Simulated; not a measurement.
# Geometry relaxation, with input and output: Mo₉S₁₆ (part 1 of 4)

- system: Mo₉S₁₆ (defect cell, 25 atoms in the cell)
- method: DFT PBE+D3(BJ), scalar-relativistic, plane waves, PAW, spin-polarised

The structure derives from a Materials Project entry. It belongs to a series of runs on one base structure; here: Mo interstitial, charge +0, atoms relaxed at the host's cell, started again with a moment of 2 μB. Figures and captions count atoms from 1; the log counts them from 0 in places.

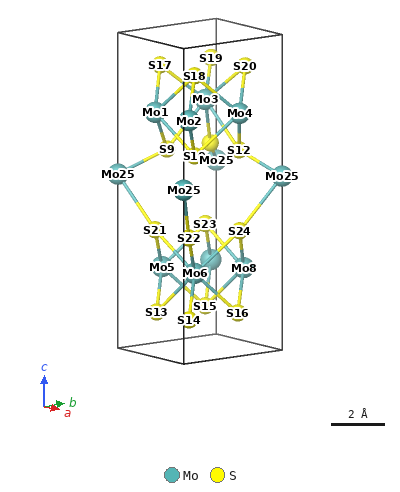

The starting structure (ball-and-stick view of the cell of the calculation, seen slightly off an axis; atoms are numbered from 1 in the order of the input). An atom can appear more than once, as a periodic image.

## Input file
```yaml
crystal:
  lattice:
    - [3.1492851962, -5.4547219672, 0.0]
    - [-6.2985703922, -1.0e-10, 0.0]
    - [0.0, 0.0, -12.0938541965]
  atoms:
    - { symbol: Mo, position: [0.3240444749, 0.1620222374, 0.7564755493] }
    - { symbol: Mo, position: [0.8379777626, 0.1620222374, 0.7564755493] }
    - { symbol: Mo, position: [0.3333333333, 0.6666666667, 0.7751753432] }
    - { symbol: Mo, position: [0.8379777626, 0.6759555251, 0.7564755493] }
    - { symbol: Mo, position: [0.1673740383, 0.3347480767, 0.2517697669] }
    - { symbol: Mo, position: [0.6666666667, 0.3333333333, 0.2557910877] }
    - { symbol: Mo, position: [0.1673740383, 0.8326259617, 0.2517697669] }
    - { symbol: Mo, position: [0.6652519233, 0.8326259617, 0.2517697669] }
    - { symbol: S, position: [0.1866222185, 0.373244437, 0.6237676714] }
    - { symbol: S, position: [0.6666666667, 0.3333333333, 0.628122619] }
    - { symbol: S, position: [0.1866222185, 0.8133777815, 0.6237676714] }
    - { symbol: S, position: [0.626755563, 0.8133777815, 0.6237676714] }
    - { symbol: S, position: [0.33714047, 0.168570235, 0.1241713047] }
    - { symbol: S, position: [0.831429765, 0.168570235, 0.1241713047] }
    - { symbol: S, position: [0.3333333333, 0.6666666667, 0.1213558101] }
    - { symbol: S, position: [0.831429765, 0.66285953, 0.1241713047] }
    - { symbol: S, position: [0.160463917, 0.3209278339, 0.8916381867] }
    - { symbol: S, position: [0.6666666667, 0.3333333333, 0.8821546899] }
    - { symbol: S, position: [0.160463917, 0.839536083, 0.8916381867] }
    - { symbol: S, position: [0.6790721661, 0.839536083, 0.8916381867] }
    - { symbol: S, position: [0.3234263457, 0.1617131729, 0.3843865146] }
    - { symbol: S, position: [0.8382868271, 0.1617131729, 0.3843865146] }
    - { symbol: S, position: [0.3333333333, 0.6666666667, 0.3818389711] }
    - { symbol: S, position: [0.8382868271, 0.6765736543, 0.3843865146] }
    - { symbol: Mo, position: [0.0, 0.0, 0.5512421907], spin: 2.0 }
  host:
    lattice:
      - [3.1492851961, 0.0, 0.0]
      - [-1.5746425981, 2.7273609836, 0.0]
      - [0.0, 0.0, 12.0938541965]
    atoms:
      - { symbol: Mo, position: [0.6666666667, 0.3333333333, 0.249781532] }
      - { symbol: Mo, position: [0.3333333333, 0.6666666667, 0.750218468] }
      - { symbol: S, position: [0.3333333333, 0.6666666667, 0.3792570582] }
      - { symbol: S, position: [0.6666666667, 0.3333333333, 0.8796933298] }
      - { symbol: S, position: [0.3333333333, 0.6666666667, 0.1203066702] }
      - { symbol: S, position: [0.6666666667, 0.3333333333, 0.6207429418] }
basis:
  ecutwfc: 420
  xc_grid: 2
kpoints:
  mp_grid: { grid: [3, 3, 2], shift: [0.0, 0.0, 0.5] }
hamiltonian:
  xc: pbe
  dispersion: d3bj
scf:
  occupations: { method: gaussian, width: 0.01 }
output:
  forces: true
  stress: false
  eigenvalues: true
  populations: true
  charged_corrections:
    defect_position: [0.0, 0.0, 0.69230769]
    epsilon: [[15.7257, 0.0, 0.0], [0.0, 15.7257, 0.0], [0.0, 0.0, 7.2029]]
  write_density: true
  write_potential: true
  elf: true
  volumetric_format: npy
magnetization:
  spin_polarized: true
relax:
  adjacent_minimum: "off"
  f_tol: 0.025
  max_steps: 45
```

Run on 4 threads of Arm Neoverse V2, 24 GiB of memory available, shared host.

Command:
```bash
dft run input.yaml --threads 4 --pin off --max-ram 10240MiB --backend cpu --events-out ev --progress --plain --runs-dir out
```

## Log
```
Engine: dft, aarch64-unknown-linux-gnu
Pseudopotentials: kind: paw
Pseudopotential: Mo, paw, valence charge 14, recommended cutoff 420 eV (normal), Mo.paw
Pseudopotential: S, paw, valence charge 6, recommended cutoff 420 eV (normal), S.paw
Functional definition: PBE
  parameter kappa = 0.804
  parameter beta = 0.06672455060314922
  exchange = pbe_x(kappa = kappa, mu = beta*pi^2/3)
  correlation = pbe_c(beta = beta)
Crystal: 25 atoms, lattice volume = 415.508 Å³
Basis set: ecut = 420 eV, 8153 PW (Γ), exchange–correlation on 90×90×162 points (8 copies of the dense FFT grid, shifted against one another)
Bands: 137, of which v1, the nominal top of the filled ones, is band 111 counted from 1 (110 counted from 0)
Symmetry: 6 space group operations
Space group: P3m1 (ITA 156), of the structure as read, at distance tolerance 7.5e-5 Å
Magnetic group: BNS 156.49 (UNI 1279), of the structure as read, at distance tolerance 7.5e-5 Å
k-points: 4 of 18 (time reversal used)
Non-local potential: Mo, projectors of the file, l = 0: 3, l = 1: 2, l = 2: 2, l = 3: 1
Non-local potential: S, projectors of the file, l = 0: 2, l = 1: 2, l = 2: 2
PAW form: soft (Blöchl's): semilocal exchange-correlation on the pseudo side does not see the compensation charge
PAW one-centre angular grid: Mo, 590 points (default); XC on 64 Gauss nodes
PAW one-centre angular grid: S, 110 points (default); XC on 64 Gauss nodes
Initial density: superposition of atomic densities (chi_scale 0.1, normalization cell)
Starting moments: Σ|m| = 2 μB on 1 of 25 sites
Initial wavefunctions: pseudopotential atomic-orbital guess
Functional: x = pbe(κ = 0.804, μ = 0.2195149727645171), c = pbe(β = 0.06672455060314922)
```

Time and hardware: the PBE+D3(BJ) relaxation behind this (25 atoms in its input) took 68 s on 4 threads of Arm Neoverse V2. The machine was shared, so the time is rough. The program was a development build.
